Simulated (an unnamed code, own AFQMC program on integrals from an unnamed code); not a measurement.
# CHB (singlet): AFQMC on the coupled-cluster ladder at distance B1–C2 = 3.074 Å, 6-31G, part 2 of 3

unnamed code, Gaussian basis, and an in-house AFQMC program on its integrals; all values are calculated; 6-31G, frozen cores.

### Step 13. Phaseless AFQMC, CISD trial on RHF

It reads the integrals that the CCSD(T) run on this determinant wrote.

On the command line:

```sh
> afqmc ham --method phaseless --trial cisd --walkers 4000 --populations 20 --least-time 60 --time-step 0.005 --steps-per-block 50 --equilibration-blocks 40 --max-blocks 4000 --target-error 0.00034 --factor-cut 1e-05 --seed 1079 --release-times 0.24,0.51,0.99,1.62,2.4 --release-step 0.03 --release-every 3 --taylor-order 6
```

Output:

```text
orbitals 18  electrons 4 4  factors 98 of 285
reference energy -62.67935646 Eh
CCSD correlation -0.19351094 Eh in 26 cycles, weight of the determinant in the CISD state 0.6444
energy of the start -62.872867 Eh
 block  time / (1/Eh)  mean weight  energy / Eh
     1     0.250  1.0000  -62.869575
     2     0.500  0.9998  -62.868962
     3     0.750  0.9998  -62.869350
     4     1.000  0.9999  -62.870151
     5     1.250  0.9999  -62.871091
     6     1.500  1.0002  -62.871862
     7     1.750  0.9999  -62.873071
     8     2.000  0.9999  -62.873222
     9     2.250  0.9999  -62.873259
    10     2.500  0.9999  -62.874175
    11     2.750  0.9998  -62.874532
    13     3.250  0.9998  -62.874448
    15     3.750  1.0000  -62.875661
    17     4.250  0.9999  -62.875677
    19     4.750  0.9999  -62.877465
    21     5.250  0.9999  -62.879046
    23     5.750  0.9996  -62.879033
    25     6.250  1.0002  -62.877695
    27     6.750  1.0000  -62.877279
    29     7.250  0.9999  -62.877141
    31     7.750  1.0000  -62.877366
    33     8.250  1.0001  -62.877501
    35     8.750  0.9998  -62.876500
    37     9.250  1.0002  -62.878847
    39     9.750  1.0000  -62.878363
    41    10.250  1.0000  -62.877100
    43    10.750  1.0000  -62.876823
    45    11.250  0.9999  -62.876138
    47    11.750  0.9999  -62.876075
    49    12.250  1.0003  -62.875488
    51    12.750  0.9996  -62.875595
    53    13.250  0.9996  -62.875167
    55    13.750  0.9999  -62.875934
    57    14.250  0.9996  -62.875880
    59    14.750  1.0001  -62.877037
    61    15.250  0.9999  -62.876078
    63    15.750  1.0001  -62.874486
    65    16.250  1.0000  -62.875276
    67    16.750  0.9999  -62.873647
    69    17.250  0.9996  -62.876659
    71    17.750  0.9998  -62.876228
    73    18.250  0.9999  -62.876889
    75    18.750  1.0001  -62.876705
    77    19.250  0.9999  -62.876238
    79    19.750  0.9999  -62.877134
    81    20.250  1.0001  -62.876172
    83    20.750  1.0000  -62.874980
    85    21.250  1.0001  -62.874921
    87    21.750  0.9995  -62.874979
    89    22.250  1.0000  -62.875953
error from the spread of 20 populations
released: time / (1/Eh)  energy / Eh  error  mean overlap
  0.24  -62.876168  0.000355  1.0043
  0.51  -62.876908  0.000290  1.0047
  0.99  -62.877944  0.000311  1.0073
  1.62  -62.878915  0.000436  1.0091
  2.40  -62.879935  0.000445  1.0111
energy -62.875982 +/- 0.000322 Eh
```

Hardware: 1 × NVIDIA H100 80GB HBM3 with 2 threads of AMD EPYC 7R13 (Zen 3), shared host.

Energy -1710.9426 ± 0.0088 eV. Caveats: constraint bias not in the error.

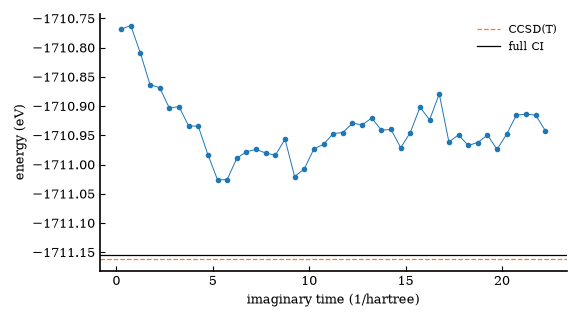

Block energies along the walk.

### Step 14. Free-projection AFQMC, CISD trial on RHF (settings varied)

It reads the integrals that the CCSD(T) run on this determinant wrote.

On the command line:

```sh
> afqmc ham --method free --trial cisd --walkers 200 --time-step 0.08 --max-blocks 120 --target-error 0.00136 --factor-cut 1e-05 --seed 6625 --times 0.0,0.48,0.96,2.0,3.04,4.0 --taylor-order 6
```

Output:

```text
orbitals 18  electrons 4 4  factors 98 of 285
reference energy -62.67935646 Eh
CCSD correlation -0.19351094 Eh in 26 cycles, weight of the determinant in the CISD state 0.6444
repeat  energy at the last time / Eh  error
    10  -62.882447  0.001956
    20  -62.882885  0.001417
    30  -62.883457  0.001114
time / (1/Eh)  energy / Eh  error  mean overlap
  0.00  -62.872665  0.000534  1.5553
  0.48  -62.877401  0.000446  1.5651
  0.96  -62.879843  0.000580  1.5565
  2.00  -62.881789  0.000796  1.5698
  3.04  -62.882802  0.000937  1.5538
  4.00  -62.883653  0.001094  1.5467
energy -62.883653 +/- 0.001094 Eh
```

Energy -1711.1514 ± 0.0298 eV. Caveats: remainder of the start not in the error.

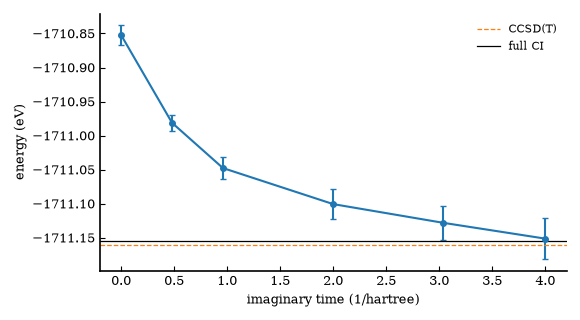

Energy against projection time, with error bars.

### Step 15. Phaseless AFQMC, CID trial on RHF (settings varied)

It reads the integrals that the CCSD(T) run on this determinant wrote.

On the command line:

```sh
> afqmc ham --method phaseless --trial cid --walkers 40 --populations 1 --least-time 40 --time-step 0.04 --steps-per-block 25 --equilibration-blocks 6 --max-blocks 20 --target-error 0.00136 --factor-cut 1e-05 --seed 7090 --taylor-order 4
```

Output:

```text
orbitals 18  electrons 4 4  factors 98 of 285
reference energy -62.67935646 Eh
CCSD correlation -0.19351094 Eh in 26 cycles, weight of the determinant in the CISD state 0.6444
energy of the start -62.875053 Eh
 block  time / (1/Eh)  mean weight  energy / Eh
     1     1.000  1.0016  -62.868816
     2     2.000  1.0016  -62.874180
     3     3.000  0.9831  -62.897398
     4     4.000  0.9926  -62.878960
     5     5.000  1.0148  -62.860082
     6     6.000  1.0007  -62.857643
     7     7.000  1.0010  -62.865621
     8     8.000  0.9939  -62.868002
     9     9.000  0.9960  -62.883998
    10    10.000  0.9961  -62.866108
    11    11.000  1.0035  -62.878340
    12    12.000  0.9975  -62.885895
    13    13.000  1.0063  -62.878511
    14    14.000  0.9883  -62.878282
    15    15.000  0.9763  -62.876544
    16    16.000  0.9988  -62.869060
    17    17.000  1.0035  -62.866204
    18    18.000  0.9835  -62.859959
    19    19.000  1.0075  -62.866420
    20    20.000  0.9979  -62.889738
    21    21.000  1.0171  -62.883586
    22    22.000  0.9919  -62.899298
    23    23.000  0.9968  -62.865713
    24    24.000  1.0154  -62.908733
    25    25.000  0.9970  -62.886706
    26    26.000  1.0015  -62.917279
blocks merged  error / Eh  count
     1  0.003428  20
     2  0.003674  10
energy -62.879738 +/- 0.003428 Eh
```

Hardware: 1 × NVIDIA H100 80GB HBM3 with 2 threads of AMD EPYC 7R13 (Zen 3), shared host.

Energy -1711.0448 ± 0.0933 eV. The run doesn't count as converged. Caveats: constraint bias not in the error; error not settled; error above the target.

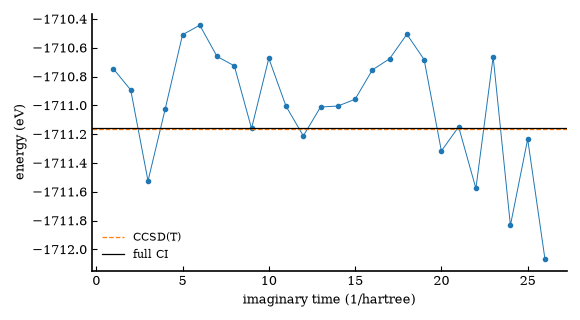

Block energies along the walk.

### Step 16. UHF

Contents of in.yaml:

```yaml
crystal:
  periodic: [false, false, false]
  atoms:
    - {symbol: B, position_ang: [0.000000, 0.085370, 2.313682]}
    - {symbol: C, position_ang: [0.000000, -0.371138, -0.726232]}
    - {symbol: H, position_ang: [0.000000, 0.285768, -1.587449]}
basis:
  gaussian: {orbitals: 6-31G}
magnetization: {spin_polarized: true, initial_magnetization: 0}
hamiltonian: {xc: hf}
output: {orbitals: {seedname: orbitals}}
```

On the command line:

```sh
> dft run in.yaml --threads 1 --pin off --events-out ev --progress --plain --max-ram 24576MiB --backend cuda --devices 0, --max-vram 18GiB
```

Output, cut to the lines that bear on the results:

```text
Functional definition: HF
  name "HF"
  cite "Fock, Z. Phys. 61, 126 (1930) doi:10.1007/BF01340294"
  parent pbe
[...]
285 factors; integrals over basis functions are off by at most 3.0e-4 eV
[...]
mean field -1708.24550837 eV, -62.7768645420 hartree, gradient 6.0e-6 eV, S^2 1.318577; 16 other end points of the search recorded, 0 dependent functions left out
reference -1708.24550837 eV, -62.7768645420 hartree; 6, 6 occupied and 14, 14 virtual orbitals, 285 factors
Total energy: -1708.24550837 eV, -62.7768645420 hartree
```

It took 6.5 s on 1 × NVIDIA H100 80GB HBM3 with 1 thread of AMD EPYC 7R13 (Zen 3), shared host; peak host memory 1.6 GiB.

From the report: ⟨S²⟩ of the determinant 1.319 (pure singlet: 0.00). The determinant is far from a pure spin state, so its energy mixes those of several spin states (harmless only where they are near-degenerate, as at dissociation).

### Step 17. CCSD(T) on UHF

Changes to in.yaml since step 16:

```diff
@@ -9,3 +9,2 @@
 magnetization: {spin_polarized: true, initial_magnetization: 0}
-hamiltonian: {xc: hf}
-output: {orbitals: {seedname: orbitals}}
+correlation: {method: ccsd_t, electrons: outside_noble_gas, hamiltonian_folder: ham}
```

The command is unchanged.

Output, cut to the lines that bear on the results:

```text
Functional definition: HF
  name "HF"
  cite "Fock, Z. Phys. 61, 126 (1930) doi:10.1007/BF01340294"
  parent pbe
[...]
285 factors; integrals over basis functions are off by at most 3.0e-4 eV
[...]
mean field -1708.24550837 eV, -62.7768645420 hartree, gradient 2.1e-8 eV, S^2 1.318578; 42 other end points of the search recorded, 0 dependent functions left out
[...]
reference -1708.24550837 eV, -62.7768645420 hartree; 4, 4 occupied and 14, 14 virtual orbitals, 285 factors
second order -1.75081975 eV of doubles, -0.00000000 eV of singles
cycle   1  -2.84361261 eV  change    1.4e-6 eV  update   8.8e-6
[...]
cycle   4  -2.84360640 eV  change   -5.4e-7 eV  update   7.3e-6
perturbative correction -0.05797935 eV, -0.0021307017 hartree
Total energy: -1711.14709411 eV, -62.8834958515 hartree
```

It took 38 s on 1 × NVIDIA H100 80GB HBM3 with 1 thread of AMD EPYC 7R13 (Zen 3), shared host; peak host memory 1.6 GiB.

From the report: ⟨S²⟩ of the determinant 1.319 (pure singlet: 0.00); correlation -2.9016 eV; T1 0.061; largest double amplitude 0.14. The determinant is far from a pure spin state, so its energy mixes those of several spin states (harmless only where they are near-degenerate, as at dissociation).

This run also writes the integrals to the folder ham.

### Step 18. Full CI in the symmetry of the determinant

Contents of in.yaml:

```yaml
crystal:
  periodic: [false, false, false]
  atoms:
    - {symbol: B, position_ang: [0.000000, 0.085370, 2.313682]}
    - {symbol: C, position_ang: [0.000000, -0.371138, -0.726232]}
    - {symbol: H, position_ang: [0.000000, 0.285768, -1.587449]}
basis:
  gaussian: {orbitals: 6-31G, occupation: {up: {"A'": 5, "A''": 1}, down: {"A'": 6}}}
correlation: {method: fci, electrons: outside_noble_gas}
```

Launched as before.

Output:

```text
Functional definition: HF
  name "HF"
  cite "Fock, Z. Phys. 61, 126 (1930) doi:10.1007/BF01340294"
  parent pbe
  exchange = exact_x
  correlation = 0
the irreps are read with x along [0.000, 1.000, 0.000], y along [0.000, 0.000, 1.000] and z along [1.000, 0.000, 0.000] of the geometry given
445 factors; integrals over basis functions are off by at most 7.2e-8 eV
Error: restricted determinants cannot hold 5 alpha and 6 beta electrons in irrep 0 (counted from 0)
```

Wall time 6 s (1 × NVIDIA H100 80GB HBM3 with 1 thread of AMD EPYC 7R13 (Zen 3), shared host); peak host memory 1.6 GiB.

The run was refused; it gives no energy for the table.

### Step 19. CCSDT(Q) on UHF

Changes to in.yaml since step 18:

```diff
@@ -7,3 +7,4 @@
 basis:
-  gaussian: {orbitals: 6-31G, occupation: {up: {"A'": 5, "A''": 1}, down: {"A'": 6}}}
-correlation: {method: fci, electrons: outside_noble_gas}
+  gaussian: {orbitals: 6-31G}
+magnetization: {spin_polarized: true, initial_magnetization: 0}
+correlation: {method: ccsdt_q, electrons: outside_noble_gas}
```

Launched as before.

Output, cut to the lines that bear on the results:

```text
Functional definition: HF
  name "HF"
  cite "Fock, Z. Phys. 61, 126 (1930) doi:10.1007/BF01340294"
  parent pbe
[...]
445 factors; integrals over basis functions are off by at most 7.2e-8 eV
[...]
mean field -1708.24550511 eV, -62.7768644225 hartree, gradient 2.6e-8 eV, S^2 1.318583; 42 other end points of the search recorded, 0 dependent functions left out
determinant -1708.24550511 eV, -62.7768644225 hartree, with singles and doubles -1711.07521392 eV, -62.8808543029 hartree
[...]
second order -1.75084576 eV of doubles, -0.00000000 eV of singles
cycle   1  -2.30041537 eV  change   -5.5e-1 eV  update   7.9e-2
[...]
cycle  13  -3.08518602 eV  change   -2.8e-7 eV  update   6.0e-7
perturbative correction -0.07699600 eV, -0.0028295510 hartree
WARN: the results are in doubt because among natural orbitals full CI differs from the method by +0.256 eV
Total energy: -1711.40768714 eV, -62.8930724685 hartree
In doubt: among natural orbitals full CI differs from the method by +0.256 eV
```

Wall time 38 s (1 × NVIDIA H100 80GB HBM3 with 1 thread of AMD EPYC 7R13 (Zen 3), shared host); peak host memory 1.6 GiB.

From the report: ⟨S²⟩ of the determinant 1.319 (pure singlet: 0.00); correlation -3.1622 eV; T1 0.135; largest double amplitude 0.31. The determinant is far from a pure spin state, so its energy mixes those of several spin states (harmless only where they are near-degenerate, as at dissociation). Mind the lines of doubt at the end of the log.

[end of part 2 of 3]
